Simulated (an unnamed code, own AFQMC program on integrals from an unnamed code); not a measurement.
**Ge2 (singlet): quantum Monte Carlo beside coupled cluster at distance Ge1–Ge2 = 5.203 Å, cc-pVDZ**

How near does AFQMC come to the top of the ladder for Ge2 (singlet)?

Program: unnamed code, Gaussian basis, and an in-house AFQMC program on its integrals; all values are calculated. Level of theory: cc-pVDZ, frozen cores. These are calculated values, not measurements.

To be run: PBE (unrestricted); r2SCAN (unrestricted); PBE0 (unrestricted); B3LYP (unrestricted); wB97M-V (unrestricted); B2PLYP (unrestricted); CCSD(T) on RHF; CCSDT(Q) on RHF; Phaseless AFQMC, CISD trial on RHF; UHF; CCSD(T) on UHF; Phaseless AFQMC, CISD trial on UHF; Free-projection AFQMC, CISD trial on UHF.

16 further runs of the same task are left out: 16 that didn't finish.

## (1) What is computed

The geometry derives from a PBE0/def2-TZVP stationary point (not a proven minimum). One bond is set to the value named and the two fragments are kept rigid. No spin-orbit coupling is included. The filled d shell of Ge may be among the frozen orbitals whatever the setting's name suggests; the logs give the count.

2 atoms, charge 0, spin multiplicity 1.

Atoms are counted from 1 here; the program's logs count them from 0.

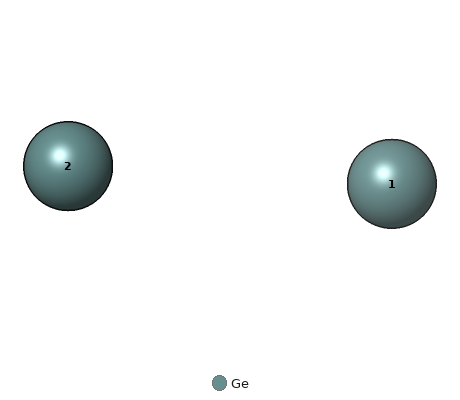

The geometry (germanium teal); atoms are numbered from 1 in the order of the file.

## (2) PBE (unrestricted)

Input file in.yaml:

```yaml
crystal:
  periodic: [false, false, false]
  atoms:
    - {symbol: Ge, position_ang: [0.000000, 0.000000, 0.000000]}
    - {symbol: Ge, position_ang: [0.000000, 0.000000, 5.203000]}
basis:
  gaussian: {orbitals: cc-pVDZ}
magnetization: {spin_polarized: true, initial_magnetization: 0}
hamiltonian: {xc: {name: PBE}}
output: {orbitals: {seedname: orbitals}}
```

Started as:

```console
$ dft run in.yaml --threads 1 --pin off --events-out ev --progress --plain --max-ram 1382MiB
```

The log of the run:

```text
Functional definition: PBE
  name "PBE"
  cite "Perdew, Burke & Ernzerhof, Phys. Rev. Lett. 77, 3865 (1996) doi:10.1103/PhysRevLett.77.3865"
  parent pbe
  parameter kappa = 0.804
  parameter beta = 0.06672455060314922
  exchange = pbe_x(kappa = kappa, mu = beta*pi^2/3)
  correlation = pbe_c(beta = beta)
658 factors; integrals over basis functions are off by at most 2.4e-4 eV
mean field evaluation 1: about -113011.5093 eV, gradient 3.7e0 eV
mean field evaluation 2: about -113010.0931 eV, gradient 4.7e0 eV
mean field evaluation 4: about -113010.2567 eV, gradient 1.1e1 eV
mean field evaluation 8: about -113011.5437 eV, gradient 1.7e0 eV
mean field evaluation 16: about -113011.6542 eV, gradient 5.3e-1 eV
mean field evaluation 32: about -113012.9353 eV, gradient 1.1e-3 eV
mean field evaluation 64: about -113012.9209 eV, gradient 1.9e-1 eV
mean field evaluation 96: about -113012.9288 eV, gradient 1.2e-1 eV
mean field evaluation 128: about -113011.4346 eV, gradient 8.1e-2 eV
mean field evaluation 160: about -113012.2659 eV, gradient 1.2e0 eV
mean field evaluation 192: about -113012.3700 eV, gradient 3.3e-2 eV
mean field evaluation 224: about -113006.5802 eV, gradient 1.1e1 eV
mean field evaluation 256: about -113012.9076 eV, gradient 1.0e-1 eV
mean field evaluation 288: about -113012.9310 eV, gradient 1.6e-1 eV
mean field -113012.93528539 eV, -4153.1487688191 hartree, gradient 6.9e-6 eV, S^2 1.979042; 24 other end points of the search recorded, 0 dependent functions left out
reference -113012.93532252 eV, -4153.1487701838 hartree; 32, 32 occupied and 22, 22 virtual orbitals, 658 factors
Total energy: -113012.93532252 eV, -4153.1487701838 hartree
```

Wall time 26 s (1 thread of Intel Xeon Platinum 8175M at 2.50GHz (Skylake/Cascade Lake), shared host).

From the report: ⟨S²⟩ of the determinant 1.979 (pure singlet: 0.00). The determinant is far from a pure spin state, so its energy mixes those of several spin states (harmless only where they are near-degenerate, as at dissociation).

## (3) r2SCAN (unrestricted)

in.yaml: that of step 2 with these lines changed.

```diff
@@ -8,3 +8,2 @@
 magnetization: {spin_polarized: true, initial_magnetization: 0}
-hamiltonian: {xc: {name: PBE}}
-output: {orbitals: {seedname: orbitals}}
+hamiltonian: {xc: {name: r2SCAN}}
```

Same command.

The log of the run (excerpt; [...] marks lines left out):

```text
Functional definition: r2SCAN
  name "r2SCAN"
  cite "Furness, Kaplan, Ning, Perdew & Sun, J. Phys. Chem. Lett. 11, 8208 (2020) doi:10.1021/acs.jpclett.0c02405"
  cite "Furness, Kaplan, Ning, Perdew & Sun, J. Phys. Chem. Lett. 11, 9248 (2020) doi:10.1021/acs.jpclett.0c03077"
  parent r2scan
[...]
658 factors; integrals over basis functions are off by at most 2.4e-4 eV
[...]
mean field -113029.25884437 eV, -4153.7486485473 hartree, gradient 1.4e-6 eV, S^2 1.997019; 15 other end points of the search recorded, 0 dependent functions left out
reference -113029.25885649 eV, -4153.7486489928 hartree; 32, 32 occupied and 22, 22 virtual orbitals, 658 factors
Total energy: -113029.25885649 eV, -4153.7486489928 hartree
```

Wall time 2.3 min (1 thread of Intel Xeon Platinum 8175M at 2.50GHz (Skylake/Cascade Lake), shared host).

From the report: ⟨S²⟩ of the determinant 1.997 (pure singlet: 0.00). The determinant is far from a pure spin state, so its energy mixes those of several spin states (harmless only where they are near-degenerate, as at dissociation).

## (4) PBE0 (unrestricted)

in.yaml: that of step 3 with these lines changed.

```diff
@@ -8,2 +8,3 @@
 magnetization: {spin_polarized: true, initial_magnetization: 0}
-hamiltonian: {xc: {name: r2SCAN}}
+hamiltonian: {xc: {name: PBE0}}
+output: {orbitals: {seedname: orbitals}}
```

Same command.

The log of the run (excerpt; [...] marks lines left out):

```text
Functional definition: PBE0
  name "PBE0"
  cite "Adamo & Barone, J. Chem. Phys. 110, 6158 (1999) doi:10.1063/1.478522"
  cite "Perdew, Burke & Ernzerhof, Phys. Rev. Lett. 77, 3865 (1996) doi:10.1103/PhysRevLett.77.3865"
  parent pbe
[...]
658 factors; integrals over basis functions are off by at most 2.4e-4 eV
[...]
mean field -113015.86553881 eV, -4153.2564536463 hartree, gradient 1.4e-6 eV, S^2 1.994707; 9 other end points of the search recorded, 0 dependent functions left out
reference -113015.86556691 eV, -4153.2564546790 hartree; 32, 32 occupied and 22, 22 virtual orbitals, 658 factors
Total energy: -113015.86556691 eV, -4153.2564546790 hartree
```

It took 78 s on 1 thread of Intel Xeon Platinum 8175M at 2.50GHz (Skylake/Cascade Lake), shared host.

From the report: ⟨S²⟩ of the determinant 1.995 (pure singlet: 0.00). The determinant is far from a pure spin state, so its energy mixes those of several spin states (harmless only where they are near-degenerate, as at dissociation).

## (5) B3LYP (unrestricted)

in.yaml: that of step 4 with these lines changed.

```diff
@@ -8,3 +8,2 @@
 magnetization: {spin_polarized: true, initial_magnetization: 0}
-hamiltonian: {xc: {name: PBE0}}
-output: {orbitals: {seedname: orbitals}}
+hamiltonian: {xc: {name: B3LYP}}
```

The command is unchanged.

The log of the run (excerpt; [...] marks lines left out):

```text
Functional definition: B3LYP
  name "B3LYP"
  cite "Stephens, Devlin, Chabalowski & Frisch, J. Phys. Chem. 98, 11623 (1994) doi:10.1021/j100096a001"
  cite "Becke, Phys. Rev. A 38, 3098 (1988) doi:10.1103/PhysRevA.38.3098"
  cite "Lee, Yang & Parr, Phys. Rev. B 37, 785 (1988) doi:10.1103/PhysRevB.37.785"
  cite "Vosko, Wilk & Nusair, Can. J. Phys. 58, 1200 (1980) doi:10.1139/p80-159"
[...]
658 factors; integrals over basis functions are off by at most 2.4e-4 eV
[...]
mean field -113032.71806158 eV, -4153.8757724350 hartree, gradient 4.3e-6 eV, S^2 1.985703; 35 other end points of the search recorded, 0 dependent functions left out
reference -113032.71828710 eV, -4153.8757807228 hartree; 32, 32 occupied and 22, 22 virtual orbitals, 658 factors
Total energy: -113032.71828710 eV, -4153.8757807228 hartree
```

Run time: 90 s. Hardware: 1 thread of Intel Xeon Platinum 8175M at 2.50GHz (Skylake/Cascade Lake), shared host.

From the report: ⟨S²⟩ of the determinant 1.986 (pure singlet: 0.00). The determinant is far from a pure spin state, so its energy mixes those of several spin states (harmless only where they are near-degenerate, as at dissociation).

## (6) wB97M-V (unrestricted)

in.yaml: that of step 5 with these lines changed.

```diff
@@ -8,2 +8,3 @@
 magnetization: {spin_polarized: true, initial_magnetization: 0}
-hamiltonian: {xc: {name: B3LYP}}
+hamiltonian: {xc: {name: wB97M-V}}
+output: {orbitals: {seedname: orbitals}}
```

Same command.

The log of the run (excerpt; [...] marks lines left out):

```text
Functional definition: wB97M-V
  name "wB97M-V"
  cite "Mardirossian & Head-Gordon, J. Chem. Phys. 144, 214110 (2016) doi:10.1063/1.4952647"
  cite "Becke, J. Chem. Phys. 107, 8554 (1997) doi:10.1063/1.475007"
  cite "Vydrov & Van Voorhis, J. Chem. Phys. 133, 244103 (2010) doi:10.1063/1.3521275"
  # Of w^i u^j: cxij and so on, Table III.
[...]
  gx(w, u) = 1 - cx + cx01*u + cx10*w
  gss(w, u) = css00 + css04*u^4 + css10*w + css20*w^2 + css43*w^4*u^3
  gos(w, u) = cos00 + cos10*w + (cos20 + cos21*u)*w^2 + (cos60 + cos61*u)*w^6
[...]
      + integral(e_c_pw_mod_opposite_spin*gos(b97_w_opposite, b97_u_opposite)) + vv10(b, c)
658 factors; integrals over basis functions are off by at most 2.4e-4 eV
164 factors; integrals over basis functions are off by at most 3.9e-6 eV
[...]
mean field -113024.13862580 eV, -4153.5604839856 hartree, gradient 1.6e-6 eV, S^2 1.996790; 12 other end points of the search recorded, 0 dependent functions left out
reference -113024.13865967 eV, -4153.5604852301 hartree; 32, 32 occupied and 22, 22 virtual orbitals, 658 factors
Total energy: -113024.13865967 eV, -4153.5604852301 hartree
```

Wall time 3.7 min (1 thread of Intel Xeon Platinum 8175M at 2.50GHz (Skylake/Cascade Lake), shared host); peak memory 0.37 GiB.

From the report: ⟨S²⟩ of the determinant 1.997 (pure singlet: 0.00). The determinant is far from a pure spin state, so its energy mixes those of several spin states (harmless only where they are near-degenerate, as at dissociation).

## (7) B2PLYP (unrestricted)

in.yaml: that of step 6 with these lines changed.

```diff
@@ -8,3 +8,3 @@
 magnetization: {spin_polarized: true, initial_magnetization: 0}
-hamiltonian: {xc: {name: wB97M-V}}
-output: {orbitals: {seedname: orbitals}}
+hamiltonian: {xc: {name: B2PLYP}}
+correlation: {electrons: outside_noble_gas}
```

Launched as before.

The log of the run (excerpt; [...] marks lines left out):

```text
Functional definition: B2PLYP
  name "B2PLYP"
  cite "Grimme, J. Chem. Phys. 124, 034108 (2006) doi:10.1063/1.2148954"
  cite "Becke, Phys. Rev. A 38, 3098 (1988) doi:10.1103/PhysRevA.38.3098"
  cite "Lee, Yang & Parr, Phys. Rev. B 37, 785 (1988) doi:10.1103/PhysRevB.37.785"
[...]
658 factors; integrals over basis functions are off by at most 2.4e-4 eV
[...]
mean field -113006.90249347 eV, -4152.9270678054 hartree, gradient 1.4e-9 eV, S^2 2.001115; 32 other end points of the search recorded, 0 dependent functions left out
28 core orbitals not correlated: weight in the atoms' cores, before any rotation towards them, 1.000 or more for the frozen orbitals, at most 0.000 for the correlated occupied ones
reference -113006.90263563 eV, -4152.9270730295 hartree; 4, 4 occupied and 22, 22 virtual orbitals, 658 factors
second order -2.79731739 eV of doubles, -0.00000000 eV of singles
Total energy: -113007.65791132 eV, -4152.9548288993 hartree
```

Wall time 2.5 min (1 thread of Intel Xeon Platinum 8175M at 2.50GHz (Skylake/Cascade Lake), shared host); peak memory 0.26 GiB.

From the report: ⟨S²⟩ of the determinant 2.001 (pure singlet: 0.00). The determinant is far from a pure spin state, so its energy mixes those of several spin states (harmless only where they are near-degenerate, as at dissociation).

## (8) CCSD(T) on RHF

Input file in.yaml:

```yaml
crystal:
  periodic: [false, false, false]
  atoms:
    - {symbol: Ge, position_ang: [0.000000, 0.000000, 0.000000]}
    - {symbol: Ge, position_ang: [0.000000, 0.000000, 5.203000]}
basis:
  gaussian: {orbitals: cc-pVDZ}
magnetization: {spin_polarized: false}
correlation: {method: ccsd_t, electrons: outside_noble_gas, hamiltonian_folder: ham}
```

The command is unchanged.

The log of the run (excerpt; [...] marks lines left out):

```text
Functional definition: HF
  name "HF"
  cite "Fock, Z. Phys. 61, 126 (1930) doi:10.1007/BF01340294"
  parent pbe
[...]
658 factors; integrals over basis functions are off by at most 2.4e-4 eV
[...]
mean field -112939.83899345 eV, -4150.4625296369 hartree, gradient 2.9e-6 eV, S^2 0.000000; 27 other end points of the search recorded, 0 dependent functions left out; unrestricted orbitals would lower it
[...]
determinant -112939.83899345 eV, -4150.4625296369 hartree, with singles and doubles -112944.00063233 eV, -4150.6154670447 hartree
determinant -112939.74678635 eV, -4150.4591410886 hartree, with singles and doubles -112943.96069409 eV, -4150.6139993415 hartree
determinant -112939.71658112 eV, -4150.4580310668 hartree, with singles and doubles -112943.94872909 eV, -4150.6135596360 hartree
determinant -112939.71643721 eV, -4150.4580257783 hartree, with singles and doubles -112943.92880856 eV, -4150.6128275700 hartree
[...]
determinant -112936.89211930 eV, -4150.3542340093 hartree, with singles and doubles -112943.62454655 eV, -4150.6016461475 hartree
determinant -112936.89211930 eV, -4150.3542340093 hartree, with singles and doubles -112945.23662032 eV, -4150.6608887656 hartree
[...]
unrestricted determinant -112943.14305615 eV, -4150.5839517014 hartree, S^2 2.0176
28 core orbitals not correlated: weight in the atoms' cores, before any rotation towards them, 1.000 or more for the frozen orbitals, at most 0.000 for the correlated occupied ones
reference -112936.89211930 eV, -4150.3542340093 hartree; 4, 4 occupied and 22, 22 virtual orbitals, 658 factors
second order -9.54314338 eV of doubles, -0.00000000 eV of singles
cycle   1  -5.67799782 eV  change    -1.3e0 eV  update   1.5e-1
[...]
cycle  25  -8.34449208 eV  change   -4.0e-6 eV  update   3.1e-6
perturbative correction -1.90939187 eV, -0.0701688572 hartree
WARN: the results are in doubt because among natural orbitals full CI differs from the method by +0.448 eV
Total energy: -112947.14600326 eV, -4150.7310572944 hartree
In doubt: among natural orbitals full CI differs from the method by +0.448 eV
```

Run time: 59 s. Hardware: 1 thread of Intel Xeon Platinum 8175M at 2.50GHz (Skylake/Cascade Lake), shared host.

From the report: correlation -10.2539 eV; T1 0.041; largest double amplitude 0.75. The program marks this result as in doubt; its last lines say why.

This run also writes the integrals to the folder ham.

## (9) CCSDT(Q) on RHF

in.yaml: that of step 8 with these lines changed.

```diff
@@ -8,2 +8,2 @@
 magnetization: {spin_polarized: false}
-correlation: {method: ccsd_t, electrons: outside_noble_gas, hamiltonian_folder: ham}
+correlation: {method: ccsdt_q, electrons: outside_noble_gas}
```

Same command.

The log of the run (excerpt; [...] marks lines left out):

```text
Functional definition: HF
  name "HF"
  cite "Fock, Z. Phys. 61, 126 (1930) doi:10.1007/BF01340294"
  parent pbe
[...]
996 factors; integrals over basis functions are off by at most 1.4e-7 eV
[...]
mean field -112939.83905540 eV, -4150.4625319135 hartree, gradient 1.7e-8 eV, S^2 0.000000; 27 other end points of the search recorded, 0 dependent functions left out; unrestricted orbitals would lower it
[...]
determinant -112939.83905540 eV, -4150.4625319135 hartree, with singles and doubles -112944.00068470 eV, -4150.6154689695 hartree
determinant -112939.82161909 eV, -4150.4618911408 hartree, with singles and doubles -112943.99309091 eV, -4150.6151899029 hartree
determinant -112939.74680600 eV, -4150.4591418107 hartree, with singles and doubles -112943.96081406 eV, -4150.6140037505 hartree
determinant -112939.71646383 eV, -4150.4580267564 hartree, with singles and doubles -112943.92914779 eV, -4150.6128400366 hartree
[...]
determinant -112936.89216256 eV, -4150.3542355992 hartree, with singles and doubles -112943.62454598 eV, -4150.6016461263 hartree
determinant -112936.89216256 eV, -4150.3542355992 hartree, with singles and doubles -112945.23653694 eV, -4150.6608857018 hartree
unrestricted determinant -112943.14306501 eV, -4150.5839520271 hartree, S^2 2.0176
28 core orbitals not correlated: weight in the atoms' cores, before any rotation towards them, 1.000 or more for the frozen orbitals, at most 0.000 for the correlated occupied ones
reference -112936.89216256 eV, -4150.3542355992 hartree; 4, 4 occupied and 22, 22 virtual orbitals, 996 factors
second order -9.54316533 eV of doubles, -0.00000000 eV of singles
cycle   1  -5.67799975 eV  change    -1.3e0 eV  update   1.6e-1
[...]
cycle  47  -9.76074755 eV  change   -4.5e-7 eV  update   1.9e-7
perturbative correction 1.19486200 eV, 0.0439103687 hartree
WARN: the results are in doubt because among natural orbitals full CI differs from the method by -0.670 eV
Total energy: -112945.45804811 eV, -4150.6690260868 hartree
In doubt: among natural orbitals full CI differs from the method by -0.670 eV
```

Wall time 72 s (1 thread of Intel Xeon Platinum 8175M at 2.50GHz (Skylake/Cascade Lake), shared host); peak memory 0.27 GiB.

From the report: correlation -8.5659 eV; T1 0.046; largest double amplitude 0.93. Mind the lines of doubt at the end of the log.

## (10) Phaseless AFQMC, CISD trial on RHF

It reads the integrals that the CCSD(T) run on this determinant wrote.

Started as:

```console
$ afqmc ham --method phaseless --trial cisd --walkers 70 --populations 1 --least-time 40 --time-step 0.005 --steps-per-block 50 --equilibration-blocks 40 --max-blocks 300 --target-error 0.00068 --factor-cut 1e-05 --seed 5794 --release-times 0.24,0.51,0.99,1.62,2.4 --release-step 0.03 --release-every 4 --taylor-order 6
```

The log of the run:

```text
orbitals 26  electrons 4 4  factors 147 of 658
reference energy -4150.35423401 Eh
CCSD correlation -0.30664746 Eh in 17 cycles, weight of the determinant in the CISD state 0.3915
energy of the start -4150.660882 Eh
 block  time / (1/Eh)  mean weight  energy / Eh
     1     0.250  1.0010  -4150.649173
     2     0.500  0.9990  -4150.641946
     3     0.750  0.9986  -4150.639276
     4     1.000  0.9994  -4150.639104
     5     1.250  1.0012  -4150.638113
     6     1.500  0.9996  -4150.635341
     7     1.750  1.0015  -4150.636097
     8     2.000  0.9993  -4150.633684
     9     2.250  1.0004  -4150.639322
    10     2.500  0.9987  -4150.645125
    17     4.250  0.9980  -4150.670262
    25     6.250  1.0004  -4150.646417
    33     8.250  0.9988  -4150.687548
    41    10.250  1.0007  -4150.655933
    49    12.250  1.0002  -4150.641971
    57    14.250  1.0000  -4150.648335
    65    16.250  1.0000  -4150.665519
    73    18.250  0.9994  -4150.673359
    81    20.250  0.9994  -4150.650779
    89    22.250  0.9997  -4150.642398
    97    24.250  0.9997  -4150.656083
   105    26.250  0.9992  -4150.633972
   113    28.250  0.9998  -4150.657977
   121    30.250  1.0001  -4150.636890
   129    32.250  1.0002  -4150.656054
   137    34.250  1.0008  -4150.644041
   145    36.250  1.0006  -4150.642406
   153    38.250  1.0001  -4150.655588
   161    40.250  1.0019  -4150.675974
   169    42.250  1.0005  -4150.628991
   177    44.250  1.0011  -4150.674096
   185    46.250  1.0003  -4150.633992
   193    48.250  1.0025  -4150.642828
   201    50.250  0.9994  -4150.658281
   209    52.250  0.9996  -4150.654895
   217    54.250  1.0007  -4150.652931
   225    56.250  1.0006  -4150.626221
   233    58.250  1.0001  -4150.646861
   241    60.250  1.0009  -4150.655720
   249    62.250  1.0005  -4150.667146
   257    64.250  0.9912  -4150.658428
   265    66.250  1.0007  -4150.675257
   273    68.250  0.9995  -4150.631436
   281    70.250  1.0011  -4150.651478
   289    72.250  0.9997  -4150.635309
   297    74.250  1.0010  -4150.655478
   305    76.250  1.0017  -4150.645931
   313    78.250  1.0013  -4150.658483
   321    80.250  1.0014  -4150.651924
   329    82.250  1.0002  -4150.659068
   337    84.250  1.0006  -4150.652370
blocks merged  error / Eh  count
     1  0.001038  300
     2  0.001258  150
     4  0.001511  75
     8  0.001664  37
    16  0.001762  18
    32  0.001994  9
released: time / (1/Eh)  energy / Eh  error  mean overlap
  0.24  -4150.657714  0.002444  0.9961
  0.51  -4150.655134  0.002899  1.0067
  0.99  -4150.656782  0.003024  1.0044
  1.62  -4150.666348  0.003571  1.0108
  2.40  -4150.674555  0.007246  1.0182
energy -4150.654079 +/- 0.001762 Eh
```

Energy -112945.0513 ± 0.0479 eV. Caveats: constraint bias not in the error; error above the target; large difference.

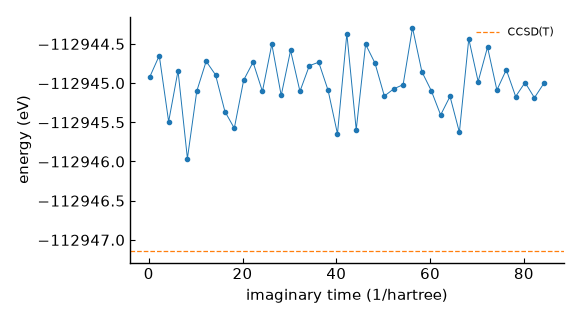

Block energies along the walk.

## (11) UHF

Input file in.yaml:

```yaml
crystal:
  periodic: [false, false, false]
  atoms:
    - {symbol: Ge, position_ang: [0.000000, 0.000000, 0.000000]}
    - {symbol: Ge, position_ang: [0.000000, 0.000000, 5.203000]}
basis:
  gaussian: {orbitals: cc-pVDZ}
magnetization: {spin_polarized: true, initial_magnetization: 0}
hamiltonian: {xc: hf}
output: {orbitals: {seedname: orbitals}}
```

Started as:

```console
$ dft run in.yaml --threads 1 --pin off --events-out ev --progress --plain --max-ram 1382MiB
```

The log of the run (excerpt; [...] marks lines left out):

```text
Functional definition: HF
  name "HF"
  cite "Fock, Z. Phys. 61, 126 (1930) doi:10.1007/BF01340294"
  parent pbe
[...]
658 factors; integrals over basis functions are off by at most 2.4e-4 eV
[...]
mean field -112943.14305616 eV, -4150.5839517019 hartree, gradient 8.1e-6 eV, S^2 2.017580; 17 other end points of the search recorded, 0 dependent functions left out
reference -112943.14305616 eV, -4150.5839517019 hartree; 32, 32 occupied and 22, 22 virtual orbitals, 658 factors
Total energy: -112943.14305616 eV, -4150.5839517019 hartree
```

It took 29 s on 1 thread of Intel Xeon Platinum 8175M at 2.50GHz (Skylake/Cascade Lake), shared host.

From the report: ⟨S²⟩ of the determinant 2.018 (pure singlet: 0.00). The determinant is far from a pure spin state, so its energy mixes those of several spin states (harmless only where they are near-degenerate, as at dissociation).

[end of part 1 of 2]
